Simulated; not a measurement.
**Run report: Ru, single-point calculation**

The run: single-point calculation of Ru (slab, 6 atoms in the cell). Method and program: DFT PBE, scalar-relativistic, plane waves, PAW, no spin polarisation.

The structure derives from an entry of the Crystallography Open Database. Figures and captions count atoms from 1; the log counts them from 0 in places.

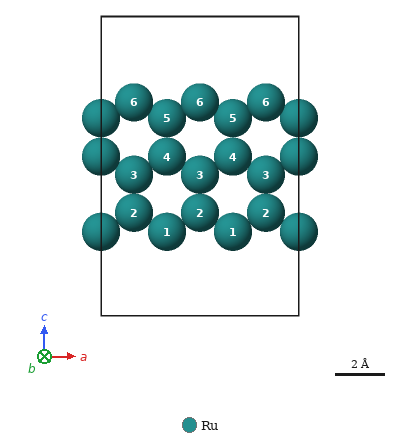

Figure 1. The structure (spheres-only view of the 3 × 1 repeat of the cell, with the vacuum cut short, along the b axis; atoms are numbered from 1 in the order of the input).

**The input**
```yaml
crystal:
  lattice:
    - [2.720025088, 0.0, 0.0]
    - [0.0, 4.2967695003, 0.0]
    - [0.0, 0.0, 22.3384529343]
  atoms:
    - { symbol: Ru, position: [0.0, 0.75, 0.1790634299] }
    - { symbol: Ru, position: [0.5, 0.25, 0.2142137427] }
    - { symbol: Ru, position: [0.5, 0.75, 0.2845143683] }
    - { symbol: Ru, position: [0.0, 0.25, 0.3178703346] }
    - { symbol: Ru, position: [0.0, 0.75, 0.3888807339] }
    - { symbol: Ru, position: [0.5, 0.25, 0.418043853] }
basis:
  ecutwfc: 420
kpoints:
  mp_grid: { grid: [10, 6, 1] }
hamiltonian:
  xc: pbe
scf:
  occupations: { method: gaussian, width: 0.1 }
output:
  forces: true
  eigenvalues: true
efield:
  axis: 3
  dipole_correction: true
  ramp_width: 0.04
```

Launched with:
```bash
dft run input.yaml --threads 1 --pin off --max-ram 3072MiB --backend cpu --events-out ev --progress --plain --runs-dir out
```

**Output**
```
Engine: dft, x86_64-unknown-linux-gnu
Pseudopotentials: kind: paw
Pseudopotential: Ru, paw, valence charge 16, recommended cutoff 420 eV (normal), Ru.paw
Functional definition: PBE
  parameter kappa = 0.804
  parameter beta = 0.06672455060314922
  exchange = pbe_x(kappa = kappa, mu = beta*pi^2/3)
  correlation = pbe_c(beta = beta)
Crystal: 6 atoms, lattice volume = 261.077 Å³
Basis set: ecut = 420 eV, 5141 PW (Γ), exchange–correlation on 40×60×300 points (8 copies of the dense FFT grid, shifted against one another)
Bands: 58, of which v1, the nominal top of the filled ones, is band 48 counted from 1 (47 counted from 0)
Symmetry: 4 space group operations
Space group: Pmm2 (ITA 25), of the structure as read, at distance tolerance 6.4e-5 Å
k-points: 24 of 60
Non-local potential: Ru, projectors of the file, l = 0: 3, l = 1: 2, l = 2: 2, l = 3: 1
PAW form: soft (Blöchl's): semilocal exchange-correlation on the pseudo side does not see the compensation charge
PAW one-centre angular grid: Ru, 590 points (default); XC on 64 Gauss nodes
Initial density: superposition of atomic densities (neutral atoms: chi_scale 0, normalization atom), corrected by the library's trained network
Initial wavefunctions: pseudopotential atomic-orbital guess
Functional: x = pbe(κ = 0.804, μ = 0.2195149727645171), c = pbe(β = 0.06672455060314922)
SCF iter   1: F=—  HF=-35267.802869 eV  |F-HF|=—  |Δ(HF+E_count)|=         —  Δρ=7.76e-3  dr2=3.13e-1  ethr=1.77e-3  p=-0.002 e·Å  D=-1.11e-3 V/Å  ΔV_dip=0.02 eV  dr2_dipole=4.75e-2  V_vac-E_F(+/−)=4.70/4.68 eV  ⟨swp⟩=8.4  Hψ=5992  notcnv=0
efield: sawtooth ramp at fractional position 0.7786 (placed from the atoms, in the widest stretch of the axis that holds none; the zero of the levels goes with the place), width 0.0400; the density the first Hamiltonian is built on has a dipole p = -0.002 e·Å; the dipole correction subtracts the counter field D = -1.11e-3 V/Å, which shifts the + side's vacuum level by +0.02 eV against the − side's; the planar-averaged density in the ramp window peaks in size at 4.1e-6 e/Å³
preconditioner: auto → LDOS  [metal: Δε(μ)=0.011 eV  Ē_g=4.317 eV  σ=0.100 eV  W_gap=0.06  n_scr=42 (ndim 8)  ℏωp=15.9 eV  f_vac=0.613  D(μ)=8.43/eV (n_scr^D=52)  β→1.0]
SCF iter   2: F=—  HF=-35267.801877 eV  |F-HF|=—  |Δ(HF+E_count)|=   9.92e-4  Δρ=3.21e-3  dr2=3.52e-2  ethr=3.26e-4  p=-0.006 e·Å  D=-4.16e-3 V/Å  ΔV_dip=0.09 eV  dr2_dipole=2.27e-3  V_vac-E_F(+/−)=4.77/4.68 eV  ⟨swp⟩=2.4  Hψ=2163  notcnv=0  defer=37
SCF iter   3: F=—  HF=-35267.797967 eV  |F-HF|=—  |Δ(HF+E_count)|=   3.91e-3  Δρ=1.38e-3  dr2=1.39e-2  ethr=3.66e-5  p=-0.005 e·Å  D=-3.33e-3 V/Å  ΔV_dip=0.07 eV  dr2_dipole=3.56e-4  V_vac-E_F(+/−)=4.80/4.73 eV  ⟨swp⟩=3.2  Hψ=3024  notcnv=0  defer=37
SCF iter   4: F=—  HF=-35267.796077 eV  |F-HF|=—  |Δ(HF+E_count)|=   1.89e-3  Δρ=4.86e-4  dr2=1.06e-3  ethr=1.45e-5  p=-0.005 e·Å  D=-3.51e-3 V/Å  ΔV_dip=0.08 eV  dr2_dipole=2.94e-5  V_vac-E_F(+/−)=4.80/4.72 eV  ⟨swp⟩=2.2  Hψ=1815  notcnv=0  defer=37
SCF iter   5: F=—  HF=-35267.796037 eV  |F-HF|=—  |Δ(HF+E_count)|=   3.97e-5  Δρ=7.54e-5  dr2=7.42e-5  ethr=1.10e-6  p=-0.005 e·Å  D=-3.59e-3 V/Å  ΔV_dip=0.08 eV  dr2_dipole=7.45e-9  V_vac-E_F(+/−)=4.80/4.72 eV  ⟨swp⟩=2.2  Hψ=2098  notcnv=0  defer=37
SCF iter   6: F=—  HF=-35267.795732 eV  |F-HF|=—  |Δ(HF+E_count)|=   3.06e-4  Δρ=2.36e-5  dr2=3.50e-6  ethr=7.73e-8  p=-0.005 e·Å  D=-3.59e-3 V/Å  ΔV_dip=0.08 eV  dr2_dipole=3.83e-8  V_vac-E_F(+/−)=4.80/4.72 eV  ⟨swp⟩=2.0  Hψ=1925  notcnv=0  defer=28
SCF iter   7: F=—  HF=-35267.795733 eV  |F-HF|=—  |Δ(HF+E_count)|=   1.09e-6  Δρ=1.13e-5  dr2=7.94e-7  ethr=3.64e-9  p=-0.005 e·Å  D=-3.58e-3 V/Å  ΔV_dip=0.08 eV  dr2_dipole=4.43e-8  V_vac-E_F(+/−)=4.80/4.72 eV  ⟨swp⟩=3.1  Hψ=2683  notcnv=0  defer=26
SCF iter   8: F=-35267.795733 eV  HF=-35267.795733 eV  |F-HF|=1.28e-7  |Δ(HF+E_count)|=   2.59e-7  Δρ=4.12e-6  dr2=7.59e-8  ethr=1.04e-10  p=-0.005 e·Å  D=-3.58e-3 V/Å  ΔV_dip=0.08 eV  dr2_dipole=5.90e-9  V_vac-E_F(+/−)=4.79/4.72 eV  ⟨swp⟩=10.7  Hψ=7310  notcnv=0
SCF 1 converged in 8 iterations: F = -35267.795733 eV  dr2 = 7.59e-8
  greatest PAW one-centre occupation: 0.998 electrons in one spin orbital (limit 2), on the Ru atom at site 5 (counted from 0), in its partial waves of l = 0
```

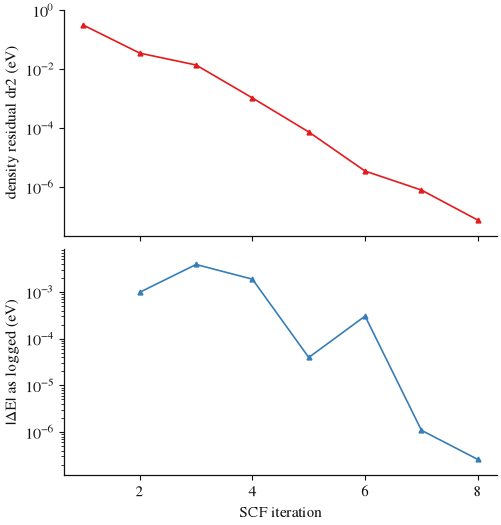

Figure 2. Convergence of the self-consistent field: density residual dr2 and size of the energy change against the SCF iteration. The residual falls at every step.

```
SCF converged after 8 iterations
Free energy (F): -35267.795733 eV
Harris-Foulkes:  -35267.795733 eV  (|F-HF|=1.28e-7)
Internal energy: -35267.751166 eV  (E = F + TS)
E sigma→0 (E₀):  -35267.773449 eV
Entropy (-TS):   -0.044567 eV (-7.428 meV/atom)
Fermi energy:    4.116602 eV
Dipole field:    D = -0.003487 V/Å  (p = -0.005031 e·Å, saw-weighted, corrected)
Work function:   Φ+ = 4.7937 eV   Φ− = 4.7158 eV
Levels:          The Fermi level and band energies are counted from a zero that moves with the ramp; work functions are not
--- Per-component energies (eV) ---
  E_band       = -2157.633285
  E_kinetic    = 3079.339415
  E_local      = -136697.374762  (includes V_loc(G=0)·N_el)
  E_nonlocal   = 2063.175069
  E_hartree    = 66078.500488
  E_xc         = -1137.163712
  E_vxc        = -1426.816091  (∫ρ·V_xc dr)
  E_paw        = -20766.146532  (= ΣΔE_a)
  E_vpaw       = -1332.915272  (= ΣTr[D̂ρ^β])
  E_aug_tail   = -0.001150  (compensation charges beyond the density's cutoff)
  E_efield     = 0.000009  (sawtooth field / dipole correction)
  E_vefield    = 0.014057  (∫n·V_field dr)
  E_ewald      = 52111.920009
  E_smearing   = -0.044567  (= −TS)
  E_closure    = -0.000000  (closes the sum)
  Σ components = -35267.795733   (vs F -35267.795733, Δ=0.00e0)
--- Forces (eV/Å), atoms counted from 1 ---
  atom   1  Ru     0.00000000     0.00000000     1.02167856
  atom   2  Ru     0.00000000     0.00000000    -0.63315390
  atom   3  Ru     0.00000000     0.00000000    -0.22375698
  atom   4  Ru     0.00000000     0.00000000    -0.14725158
  atom   5  Ru     0.00000000     0.00000000    -0.03473978
  atom   6  Ru     0.00000000     0.00000000     0.01714576
  max |Σ_I F_I| component: 7.79e-5 eV/Å
--- Band table (eV; the first three rows and the last of 24) ---
  k-point 0: bands = ["-69.0873", "-68.9103", "-68.7244", "-68.7110", "-68.4421", "-68.4146", "-39.4597", "-39.2350", "-39.0848", "-39.0434", "-38.9492", "-38.8879", "-38.6397", "-38.6224", "-38.5616", "-38.5433", "-38.4775", "-38.4563", "-38.3593", "-38.3383", "-38.2015", "-38.1620", "-38.1528", "-38.1123", "-3.1427", "-1.8371", "-1.6051", "-1.2969", "-1.2220", "-0.9155", "-0.7496", "0.8743", "1.1914", "1.2186", "1.3888", "1.8798", "1.9085", "1.9878", "2.0931", "2.3709", "2.3844", "2.5277", "2.6228", "2.6335", "2.7691", "2.9210", "3.2612", "3.3338", "3.6819", "3.7166", "4.1381", "4.1647", "5.2633", "5.3991", "5.5487", "6.0028", "6.1792", "6.2072"]
  k-point 1: bands = ["-69.0787", "-68.9173", "-68.7212", "-68.7078", "-68.4474", "-68.4180", "-39.4157", "-39.2602", "-39.1305", "-38.9781", "-38.8730", "-38.8640", "-38.6984", "-38.6370", "-38.5672", "-38.5335", "-38.4665", "-38.4474", "-38.3666", "-38.3372", "-38.2298", "-38.2023", "-38.1662", "-38.1208", "-2.8638", "-1.7256", "-1.6570", "-1.3676", "-1.2083", "-0.7058", "-0.1934", "0.7052", "1.0305", "1.2695", "1.4093", "1.4637", "1.6077", "1.7251", "1.9670", "2.0899", "2.2450", "2.5093", "2.5518", "2.6784", "2.9562", "3.4330", "3.6992", "3.7757", "3.8049", "4.0310", "4.2162", "4.3701", "5.1147", "5.3226", "5.4843", "5.8030", "5.8411", "5.9736"]
  k-point 2: bands = ["-69.0585", "-68.9348", "-68.7145", "-68.7006", "-68.4584", "-68.4248", "-39.3595", "-39.2516", "-39.1367", "-38.8868", "-38.8350", "-38.7620", "-38.7248", "-38.6745", "-38.6284", "-38.5544", "-38.4430", "-38.4251", "-38.3821", "-38.3327", "-38.2925", "-38.2838", "-38.1970", "-38.1392", "-2.1667", "-1.7159", "-1.4796", "-1.1011", "-0.8799", "-0.3947", "-0.1225", "0.2161", "0.7703", "0.9933", "1.1875", "1.3516", "1.5632", "1.6601", "1.9561", "2.0886", "2.1437", "2.4851", "2.6590", "2.6792", "3.4729", "3.6269", "3.8814", "3.9153", "3.9520", "4.1212", "4.4713", "4.5171", "5.0467", "5.1621", "5.2351", "5.2840", "5.5664", "5.6484"]
  k-point 23: bands = ["-68.9900", "-68.8921", "-68.6639", "-68.6498", "-68.4166", "-68.3797", "-39.4883", "-39.4266", "-39.2725", "-39.1649", "-39.0303", "-39.0212", "-38.7928", "-38.7863", "-38.7604", "-38.7023", "-38.5439", "-38.5349", "-38.4015", "-38.3924", "-38.3701", "-38.3481", "-38.2844", "-38.2669", "-1.5908", "-1.5357", "-1.3489", "-1.3306", "-0.7367", "-0.4814", "-0.0865", "0.0162", "0.0473", "0.2970", "0.8214", "0.9117", "2.1234", "2.2943", "2.6642", "2.6657", "2.9228", "2.9523", "3.1522", "3.2553", "4.1008", "4.2407", "4.6155", "4.6626", "5.1755", "5.2345", "5.5213", "5.5266", "5.8520", "5.9402", "7.4232", "7.4353", "8.2524", "8.3705"]
```

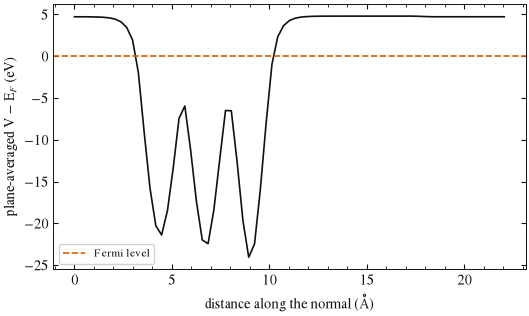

Figure 3. Plane average of the electrostatic potential energy of an electron across the cell, from the Fermi level. The vacuum level lies 4.79 eV above the Fermi level on the upper side and 4.72 eV on the lower.

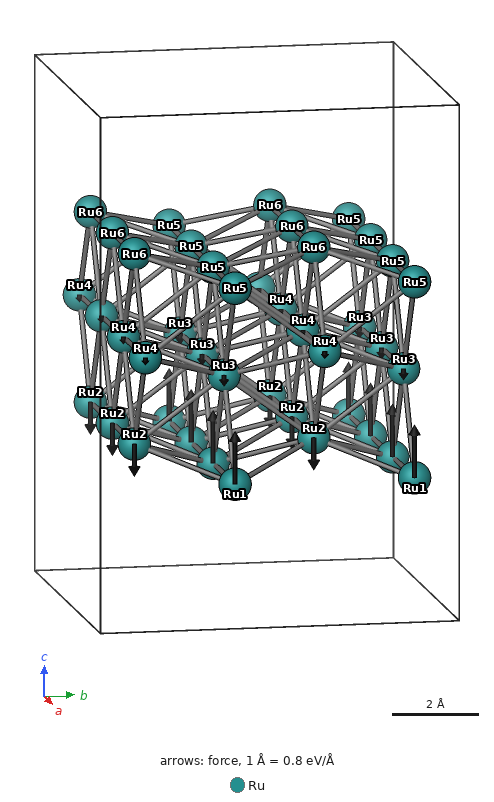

Figure 4. Forces on the atoms as black arrows (ball-and-stick view of the 3 × 2 repeat of the cell, with the vacuum cut short, seen slightly off an axis; atoms are numbered from 1 in the order of the input); the smallest are left out. The largest act on Ru1 (1.02 eV/Å); Ru2 (0.63 eV/Å). The geometry is not a stationary point of this energy.

**Summary**

```tsv
quantity	value
outcome	converged
electrons treated	96
free energy	−35267.7957 eV
work function, top face	4.79 eV
work function, bottom face	4.72 eV
Fermi energy	4.117 eV
gap on the k-point mesh	none (metallic)
work function (upper face)	4.79 eV
largest force (length of the vector)	1.022 eV/Å
hardware	1 thread of Intel Xeon (Granite Rapids), 16 GiB of memory available, shared host
wall time	17 s
peak memory	0.57 GiB
```
